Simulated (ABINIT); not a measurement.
# AlP (P6_3mc): G0W0 with ABINIT, start to end, part 2 of 3

Aim: the G0W0 gap of AlP (P6_3mc) on LDA, step by step.

ABINIT 10.8.3; LDA and many-body steps on it, plane waves. Known limits of the many-body steps: not at the basis limit; coarse k mesh.

So far. Step 2 (Ground state): The gap is indirect, with the least direct gap 0.45 eV higher.

## 3. Bands along the symmetry lines

Level of this step: DFT, LDA, plane waves, norm-conserving pseudopotentials (ABINIT).

The cheap functional maps the bands first; the places of the edges decide which points the dearer methods must see.

File run.abi:

```
acell 3*1.0 Angstrom
rprim 
  3.863482788917 0.000000000021 0.000000000000
  -1.931741394477 3.345874242275 0.000000000000
  0.000000000000 0.000000000000 6.341443150000
ntypat 2
znucl 13 15
natom 4
typat 1 1 2 2
xred 
  0.333333333333 0.666666666667 0.000069000000
  0.666666666667 0.333333333333 0.500069000000
  0.333333333333 0.666666666667 0.374931000000
  0.666666666667 0.333333333333 0.874931000000
pp_dirpath "pseudos"
pseudos "Al.upf, P.upf"
ecut 18
iscf -2
irdden 1
kptopt 0
nkpt 75
kpt 
  0.00000000 0.00000000 0.00000000
  0.06250000 0.00000000 0.00000000
  0.12500000 0.00000000 0.00000000
  0.18750000 0.00000000 0.00000000
  0.25000000 0.00000000 0.00000000
  0.31250000 0.00000000 0.00000000
  0.37500000 0.00000000 0.00000000
  0.43750000 0.00000000 0.00000000
  0.50000000 0.00000000 0.00000000
  0.47916667 0.04166667 0.00000000
  0.45833333 0.08333333 0.00000000
  0.43750000 0.12500000 0.00000000
  0.41666666 0.16666666 0.00000000
  0.39583333 0.20833333 0.00000000
  0.37500000 0.25000000 0.00000000
  0.35416666 0.29166666 0.00000000
  0.33333333 0.33333333 0.00000000
  0.29166666 0.29166666 0.00000000
  0.25000000 0.25000000 0.00000000
  0.20833333 0.20833333 0.00000000
  0.16666666 0.16666666 0.00000000
  0.12500000 0.12500000 0.00000000
  0.08333333 0.08333333 0.00000000
  0.04166667 0.04166667 0.00000000
  0.00000000 0.00000000 0.00000000
  0.00000000 0.00000000 0.06250000
  0.00000000 0.00000000 0.12500000
  0.00000000 0.00000000 0.18750000
  0.00000000 0.00000000 0.25000000
  0.00000000 0.00000000 0.31250000
  0.00000000 0.00000000 0.37500000
  0.00000000 0.00000000 0.43750000
  0.00000000 0.00000000 0.50000000
  0.06250000 0.00000000 0.50000000
  0.12500000 0.00000000 0.50000000
  0.18750000 0.00000000 0.50000000
  0.25000000 0.00000000 0.50000000
  0.31250000 0.00000000 0.50000000
  0.37500000 0.00000000 0.50000000
  0.43750000 0.00000000 0.50000000
  0.50000000 0.00000000 0.50000000
  0.47916667 0.04166667 0.50000000
  0.45833333 0.08333333 0.50000000
  0.43750000 0.12500000 0.50000000
  0.41666666 0.16666666 0.50000000
  0.39583333 0.20833333 0.50000000
  0.37500000 0.25000000 0.50000000
  0.35416666 0.29166666 0.50000000
  0.33333333 0.33333333 0.50000000
  0.29166666 0.29166666 0.50000000
  0.25000000 0.25000000 0.50000000
  0.20833333 0.20833333 0.50000000
  0.16666666 0.16666666 0.50000000
  0.12500000 0.12500000 0.50000000
  0.08333333 0.08333333 0.50000000
  0.04166667 0.04166667 0.50000000
  0.00000000 0.00000000 0.50000000
  0.50000000 0.00000000 0.50000000
  0.50000000 0.00000000 0.43750000
  0.50000000 0.00000000 0.37500000
  0.50000000 0.00000000 0.31250000
  0.50000000 0.00000000 0.25000000
  0.50000000 0.00000000 0.18750000
  0.50000000 0.00000000 0.12500000
  0.50000000 0.00000000 0.06250000
  0.50000000 -0.00000000 0.00000000
  0.33333333 0.33333333 0.50000000
  0.33333333 0.33333333 0.43750000
  0.33333333 0.33333333 0.37500000
  0.33333333 0.33333333 0.31250000
  0.33333333 0.33333333 0.25000000
  0.33333333 0.33333333 0.18750000
  0.33333333 0.33333333 0.12500000
  0.33333333 0.33333333 0.06250000
  0.33333333 0.33333333 0.00000000
istwfk *1
nband 15
nbdbuf 2
tolwfr 1e-08
nstep 40
prtwf 0
prtvol 0
indata_prefix "in"
outdata_prefix "out"
tmpdata_prefix "tmp"
```

Run with:

```bash
> OMP_NUM_THREADS=1 mpirun -n 4 abinit run.abi > log
```

Numbers of over 12 decimals in the logs are rounded to 6 here.

The program printed:

```text
.Version 10.8.3 of ABINIT. v10.8.2 released Aug 2026.

 Symmetries : space group P6_3 m c (#186); Bravais hP (primitive hexag.)
[... echo of the input left out ...]
== DATASET  1 ==================================================================
-   mpi_nproc: 4, omp_nthreads: 1 (-1 if OMP is not activated)

--- !DatasetInfo
iteration_state: {dtset: 1, }
dimensions: {natom: 4, nkpt: 75, mband: 15, nsppol: 1, nspinor: 1, nspden: 1, mpw: 2045, }
cutoff_energies: {ecut:  18.0, pawecutdg:  -1.0, }
electrons: {nelect:   1.60000000E+01, charge:   0.00000000E+00, occopt:   1.00000000E+00, tsmear:   1.00000000E-02, }

 Real(R)+Recip(G) space primitive vectors, cartesian coordinates (Bohr,Bohr^-1):
 R(1)=  7.3009244  0.0000000  0.0000000  G(1)=  0.1369690  0.0790791  0.0000000
 R(2)= -3.6504622  6.3227860  0.0000000  G(2)=  0.0000000  0.1581581  0.0000000
 R(3)=  0.0000000  0.0000000 11.9835908  G(3)=  0.0000000  0.0000000  0.0834474
 Unit cell volume ucvol=  5.5318870E+02 bohr^3
 Angles (23,13,12)=  9.00000000E+01  9.00000000E+01  1.20000000E+02 degrees

 getcut: wavevector=  0.0000  0.0000  0.0000  ngfft=  30  30  48
         ecut(hartree)=     18.000   => boxcut(ratio)=   2.09726

--- Pseudopotential description ------------------------------------------------
- Al Generated using ONCVPSP code by D. R. Hamann
- 13.00000   3.00000  180309                  znucl, zion, pspdat
12 -1012 2 -1 1854                            pspcod,pspxc,lmax,lloc,mmax
     nproj     2     2     2
  pspatm : epsatm=    0.57439143
         --- l  ekb(1:nproj) -->
             0    5.725870    0.726131
             1    6.190420    0.914022
             2   -4.229503   -0.925599
 pspatm: atomic psp has been read  and splines computed

- P Generated using ONCVPSP code by D. R. Hamann
- 15.00000   5.00000  180309                  znucl, zion, pspdat
12 -1012 2 -1 1298                            pspcod,pspxc,lmax,lloc,mmax
     nproj     2     2     2
  pspatm : epsatm=    7.03163270
         --- l  ekb(1:nproj) -->
[...]
pspatm: atomic psp has been read  and splines computed

--------------------------------------------------------------------------------

================================================================================
 prteigrs : about to open file out_EIG
 Non-SCF case, kpt    1 (  0.00000  0.00000  0.00000), residuals and eigenvalues=
  3.92E-09  4.94E-09  3.24E-09  3.22E-09  7.61E-09  2.46E-09  4.23E-09  7.47E-09
  5.73E-09  4.76E-09  5.08E-09  5.87E-09  3.69E-09  3.87E-07  8.69E-06
 -2.7416E-01 -2.1250E-01 -5.6472E-02  1.1733E-01  1.1733E-01  1.4737E-01
  1.5160E-01  1.5160E-01  2.3453E-01  2.6361E-01  3.0418E-01  3.0418E-01
[...]
Non-SCF case, kpt    2 (  0.06250  0.00000  0.00000), residuals and eigenvalues=
  9.52E-09  3.89E-09  3.92E-09  7.70E-09  2.31E-09  3.15E-09  8.28E-09  8.54E-09
[...]
Non-SCF case, kpt   74 (  0.33333  0.33333  0.06250), residuals and eigenvalues=
[...]
Non-SCF case, kpt   75 (  0.33333  0.33333  0.00000), residuals and eigenvalues=
[...]
-1.9496E-01 -1.9496E-01 -2.0085E-02 -2.0085E-02 -7.3209E-04  5.5162E-02
  5.5162E-02  6.1279E-02  2.2885E-01  3.7239E-01  3.7239E-01  3.7427E-01
[...]
--- !ResultsGS
iteration_state: {dtset: 1, }
comment   : Summary of ground state results
lattice_vectors:
- [  7.3009244,   0.0000000,   0.0000000, ]
- [ -3.6504622,   6.3227860,   0.0000000, ]
- [  0.0000000,   0.0000000,  11.9835908, ]
lattice_lengths: [   7.30092,    7.30092,   11.98359, ]
lattice_angles: [ 90.000,  90.000, 120.000, ] # degrees, (23, 13, 12)
lattice_volume:   5.5318870E+02
convergence: {deltae:  0.000E+00, res2:  0.000E+00, residm:  9.994E-09, diffor:  0.000E+00, }
etotal    :  -1.87230185E+01
entropy   :   0.00000000E+00
fermie    :   1.51598032E-01
cartesian_stress_tensor: null
pressure_GPa: null
xred      :
- [  3.3333E-01,   6.6667E-01,   6.9000E-05, Al]
- [  6.6667E-01,   3.3333E-01,   5.0007E-01, Al]
- [  3.3333E-01,   6.6667E-01,   3.7493E-01,  P]
- [  6.6667E-01,   3.3333E-01,   8.7493E-01,  P]
cartesian_forces: null
force_length_stats: {min: null, max: null, mean: null, }

 Integrated electronic density in atomic spheres:
 ------------------------------------------------
 Atom  Sphere_radius  Integrated_density
[...]
================================================================================

 ----iterations are completed or convergence reached----

 Mean square residual over all n,k,spin=   57.390E-10; max=  99.942E-10
 reduced coordinates (array xred) for    4 atoms
[...]
0.333333333333      0.666666666667      0.374931000000
       0.666666666667      0.333333333333      0.874931000000

 cartesian coordinates (angstrom) at end:
    1     -1.233e-11     2.230583     0.00043756
    2      1.931741     1.115291     3.171159
    3     -1.233e-11     2.230583     2.377604
    4      1.931741     1.115291     5.548325
 length scales=  1.889726125908  1.889726125908  1.889726125908 bohr
              =  1.000000000000  1.000000000000  1.000000000000 angstroms
 prteigrs : about to open file out_EIG
 Eigenvalues (hartree) for nkpt=  75  k points:
 kpt#   1, nband= 15, wtk=  1.00000, kpt=  0.0000  0.0000  0.0000 (reduced coord)
[...]
kpt#   2, nband= 15, wtk=  1.00000, kpt=  0.0625  0.0000  0.0000 (reduced coord)
[...]
kpt#   3, nband= 15, wtk=  1.00000, kpt=  0.1250  0.0000  0.0000 (reduced coord)
[...]
kpt#  74, nband= 15, wtk=  1.00000, kpt=  0.3333  0.3333  0.0625 (reduced coord)
  -0.19489   -0.19489   -0.02131   -0.02131   -0.00033    0.05719    0.05719    0.06027
   0.23076    0.36062    0.36062    0.37422    0.39341    0.39341    0.43507
 kpt#  75, nband= 15, wtk=  1.00000, kpt=  0.3333  0.3333  0.0000 (reduced coord)
  -0.19496   -0.19496   -0.02009   -0.02009   -0.00073    0.05516    0.05516    0.06128
   0.22885    0.37239    0.37239    0.37427    0.38796    0.38796    0.42825

== END DATASET(S) ==============================================================
================================================================================

 -outvars: echo values of variables after computation  --------
            nband          15
             nkpt          75
          spgroup         186
 [... the other variables as echoed above ...]

 Calculation completed.
```

The job ended after 12 s (4 MPI ranks of Arm Neoverse V1, shared host; peak memory 0.27 GiB).

Numbers from this step:

* gap: 1.808 eV
* k of the valence top: 0, 0, 0
* k of the conduction bottom: 0.5, 0, 0
* least direct gap: 2.257 eV

The gap is 1.808 eV, as in the run before at this level.

Electronic bands along the path, in eV, zero at the top of the highest filled band; v1 is the highest filled band, c1 the lowest empty one:

| point | v4 | v3 | v2 | v1 | c1 | c2 | c3 | c4 |
| --- | --- | --- | --- | --- | --- | --- | --- | --- |
| Γ | -0.93 | -0.12 | 0.00 | 0.00 | 2.26 | 3.05 | 4.15 | 4.15 |
| M | -3.54 | -2.20 | -2.07 | -0.86 | 1.81 | 3.27 | 3.87 | 4.65 |
| K | -4.15 | -2.62 | -2.62 | -2.46 | 2.10 | 6.01 | 6.01 | 6.06 |
| Γ | -0.93 | -0.12 | 0.00 | 0.00 | 2.26 | 3.05 | 4.15 | 4.15 |
| A | -0.51 | -0.51 | -0.51 | -0.51 | 3.08 | 3.08 | 4.67 | 4.67 |
| L | -1.67 | -1.67 | -1.64 | -1.64 | 2.17 | 2.17 | 3.18 | 3.18 |
| H | -3.49 | -3.49 | -1.24 | -1.24 | 2.99 | 2.99 | 4.60 | 4.60 |
| A | -0.51 | -0.51 | -0.51 | -0.51 | 3.08 | 3.08 | 4.67 | 4.67 |
| jump to L | -1.67 | -1.67 | -1.64 | -1.64 | 2.17 | 2.17 | 3.18 | 3.18 |
| M | -3.54 | -2.20 | -2.07 | -0.86 | 1.81 | 3.27 | 3.87 | 4.65 |
| jump to H | -3.49 | -3.49 | -1.24 | -1.24 | 2.99 | 2.99 | 4.60 | 4.60 |
| K | -4.15 | -2.62 | -2.62 | -2.46 | 2.10 | 6.01 | 6.01 | 6.06 |

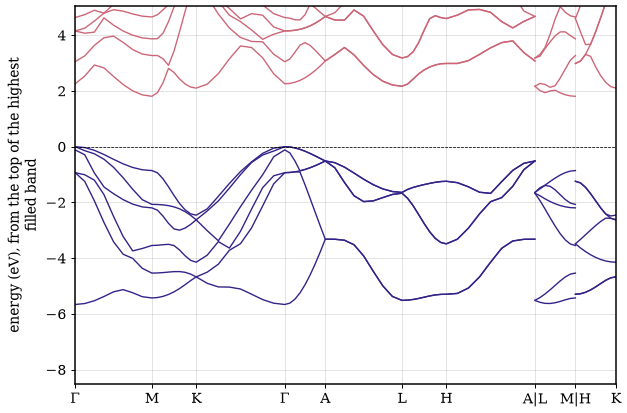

Electronic bands along the path; lines of filled and empty bands in two colours.

## 4. Empty states on the mesh, 3×3×2 mesh, 63 bands

The sums over transitions need many empty states on a uniform mesh; this step solves for them.

File run.abi:

```
acell 3*1.0 Angstrom
rprim 
  3.863482788917 0.000000000021 0.000000000000
  -1.931741394477 3.345874242275 0.000000000000
  0.000000000000 0.000000000000 6.341443150000
ntypat 2
znucl 13 15
natom 4
typat 1 1 2 2
xred 
  0.333333333333 0.666666666667 0.000069000000
  0.666666666667 0.333333333333 0.500069000000
  0.333333333333 0.666666666667 0.374931000000
  0.666666666667 0.333333333333 0.874931000000
pp_dirpath "pseudos"
pseudos "Al.upf, P.upf"
ecut 18
ngkpt 3 3 2
nshiftk 1
shiftk 0 0 0
kptopt 1
chksymbreak 0
irdden 1
istwfk *1
nband 63
prtvol 0
optdriver 6
gwr_task "HDIAGO"
paral_kgb 0
occopt 1
indata_prefix "in"
outdata_prefix "out"
tmpdata_prefix "tmp"
```

The program printed:

```text
[banner, memory and clock lines left out]
.Version 10.8.3 of ABINIT. v10.8.2 released Aug 2026.

 Symmetries : space group P6_3 m c (#186); Bravais hP (primitive hexag.)
[... echo of the input left out ...]
== DATASET  1 ==================================================================
-   mpi_nproc: 4, omp_nthreads: 1 (-1 if OMP is not activated)

--- !DatasetInfo
iteration_state: {dtset: 1, }
dimensions: {natom: 4, nkpt: 6, mband: 63, nsppol: 1, nspinor: 1, nspden: 1, mpw: 2040, }
cutoff_energies: {ecut:  18.0, pawecutdg:  -1.0, }
electrons: {nelect:   1.60000000E+01, charge:   0.00000000E+00, occopt:   1.00000000E+00, tsmear:   1.00000000E-02, }

.Using double precision arithmetic; gwpc =  8

- Reading GS density from: in_DEN

--- Pseudopotential description ------------------------------------------------
- Al Generated using ONCVPSP code by D. R. Hamann
- 13.00000   3.00000  180309                  znucl, zion, pspdat
12 -1012 2 -1 1854                            pspcod,pspxc,lmax,lloc,mmax
     nproj     2     2     2
  pspatm : epsatm=    0.57439143
         --- l  ekb(1:nproj) -->
             0    5.725870    0.726131
             1    6.190420    0.914022
             2   -4.229503   -0.925599
 pspatm: atomic psp has been read  and splines computed

- P Generated using ONCVPSP code by D. R. Hamann
- 15.00000   5.00000  180309                  znucl, zion, pspdat
12 -1012 2 -1 1298                            pspcod,pspxc,lmax,lloc,mmax
     nproj     2     2     2
  pspatm : epsatm=    7.03163270
         --- l  ekb(1:nproj) -->
             0    6.795192    1.078292
             1    3.452929    0.907117
             2   -3.024864   -0.802189
 pspatm: atomic psp has been read  and splines computed

   2.43392772E+02                                ecore*ucvol(ha*bohr**3)

 Total charge density [el/Bohr^3]
)     Maximum=    1.2380E-01  at reduced coord.    0.8667    0.4333    0.9167
)     Minimum=    9.8850E-04  at reduced coord.    0.3333    0.6667    0.3750
   Integrated=    1.6000E+01

 === KS gaps after direct diagonalization ===
 Indirect band gap semiconductor
 Fundamental gap:     2.102 (eV)
   VBM:     4.125 (eV) at k: [ 0.0000E+00,  0.0000E+00,  0.0000E+00]
   CBM:     6.227 (eV) at k: [ 3.3333E-01,  3.3333E-01,  0.0000E+00]
 Direct gap:         2.257 (eV) at k: [ 0.0000E+00,  0.0000E+00,  0.0000E+00]

== END DATASET(S) ==============================================================

 -outvars: echo values of variables after computation  --------
           etotal      0.0000000000E+00
            nband          63
             nkpt           6
          spgroup         186
 [... the other variables as echoed above ...]

 Calculation completed.
```

Elapsed: 18 s, on 4 MPI ranks; peak memory 1.1 GiB; 71 s of CPU time.

Numbers from this step:

```
gap                                                           : 2.102 eV
k of the valence top                                          : 0, 0, 0
k of the conduction bottom                                    : 0.3333, 0.3333, 0
least direct gap                                              : 2.257 eV
k points computed                                             : 6
lowest point of the top converged band, above the valence top : 30.69 eV
```

On this mesh the gap is 2.102 eV. The earlier step found 1.808 eV, so this mesh misses an edge.

## 5. Screening, 3×3×2 mesh, 55 bands, screening to 87.1 eV

The RPA dielectric matrix is built and inverted for each q.

This step: RPA screening on LDA, plane waves, norm-conserving pseudopotentials.

Edit run.abi of step 4 so:

```diff
@@ -22,10 +22,11 @@
 chksymbreak 0
-irdden 1
 istwfk *1
-nband 63
-prtvol 0
-optdriver 6
-gwr_task "HDIAGO"
-paral_kgb 0
 occopt 1
+irdwfk 1
+optdriver 3
+nband 55
+ecuteps 3.2
+inclvkb 2
+awtr 1
+symchi 1
 indata_prefix "in"
```

The program printed:

```text
.Version 10.8.3 of ABINIT. v10.8.2 released Aug 2026.

 Symmetries : space group P6_3 m c (#186); Bravais hP (primitive hexag.)
[... echo of the input left out ...]
== DATASET  1 ==================================================================
-   mpi_nproc: 4, omp_nthreads: 1 (-1 if OMP is not activated)

--- !DatasetInfo
iteration_state: {dtset: 1, }
dimensions: {natom: 4, nkpt: 6, mband: 55, nsppol: 1, nspinor: 1, nspden: 1, mpw: 2040, }
cutoff_energies: {ecut:  18.0, pawecutdg:  -1.0, }
electrons: {nelect:   1.60000000E+01, charge:   0.00000000E+00, occopt:   1.00000000E+00, tsmear:   1.00000000E-02, }

 SCREENING: Calculation of the susceptibility and dielectric matrices

 Based on a program developped by R.W. Godby, V. Olevano, G. Onida, and L. Reining.
 Incorporated in ABINIT by V. Olevano, G.-M. Rignanese, and M. Torrent.
.Using double precision arithmetic ; gwpc =  8

[... cell and pseudopotentials left out ...]
--------------------------------------------------------------------------------

 ==== K-mesh for the wavefunctions ====
 Number of points in the irreducible wedge :     6
[... list of points left out ...]
 Together with 12 symmetry operations and time-reversal symmetry
 yields    18 points in the full Brillouin Zone.

 ==== Q-mesh for the screening function ====
 Number of points in the irreducible wedge :     6
[... list of points left out ...]
 Together with 12 symmetry operations and time-reversal symmetry
 yields    18 points in the full Brillouin Zone.

 setmesh: FFT mesh size selected  =    18x   18x   32
          total number of points  =        10368

 vcoul_init : cutoff-mode = AUXILIARY_FUNCTION
 q-points for optical limit:   1
     1)      0.000010    0.000020    0.000030

- screening: taking advantage of time-reversal symmetry
- Maximum band index for partially occupied states nbvw = 8
- Remaining bands to be divided among processors   nbcw = 47
- Number of bands treated by each node ~11

 Number of electrons calculated from density =   16.0000; Expected =   16.0000
 average of density, n =  0.028923
 r_s =    2.0209
 omega_plasma =   16.4051 [eV]

 calculating chi0 at frequencies [eV] :
  1    0.000000E+00    0.000000E+00
  2    0.000000E+00    1.640510E+01

--------------------------------------------------------------------------------
  q-point number  1        q = ( 0.000000, 0.000000, 0.000000) [r.l.u.]
--------------------------------------------------------------------------------
[... chi0 elements left out ...]
 For q-point:  0.000010 0.000020 0.000030
  dielectric constant =  11.8632
  dielectric constant without local fields =  13.5824

  Average fulfillment of the sum rule on Im[epsilon] for q-point    1 :     67.18  [%]
[... wings left out ...]
  q-point number  2        q = ( 0.333333, 0.000000, 0.000000) [r.l.u.]
--------------------------------------------------------------------------------
[... chi0 elements left out ...]
  Average fulfillment of the sum rule on Im[epsilon] for q-point    2 :     74.31  [%]

 [... 4 further q-points ...]
```

Elapsed: 4 s, on 4 MPI ranks; peak memory 0.35 GiB; 16 s of CPU time.

Numbers from this step:

| Quantity | Value |
| --- | --- |
| ε∞ with local fields, on this mesh, along the program's q direction | 11.86 |
| the same without local fields | 13.58 |
| plasma frequency | 16.41 eV |
| plane waves in the screening matrix | 135 |

Local fields lower ε∞ by 13 %. On a Γ-centred mesh this coarse the value itself is usually too large, while a short band sum pulls it down.

(Part 2 of 3 ends here.)

[Paths, hosts, dates, memory and timing lines, banners, echoed tables and standing remarks are left out of the program output.]

[Logs are printed without paths, hosts, clocks, repeated set-up lines and the standing remarks that a program may print on its own settings, such as how far it seeks lower states.]

[Runs of the session that timed out or met a known fault of the program may be left out.]

[Hosts, paths, dates, database ids (printed as entryN), source tags and the programs' standing remarks are cut or masked in the printed files.]

[G0W0 gaps are taken among the corrected bands and points alone; a level outside them can change the order at an edge.]

[Where the unnamed code stands beside ABINIT at settings called matched, ABINIT's density can come from a denser mesh and the files from another edition; pairs whose starting gaps differed by over 0.03 eV were left out, so agreement reads better than it is.]
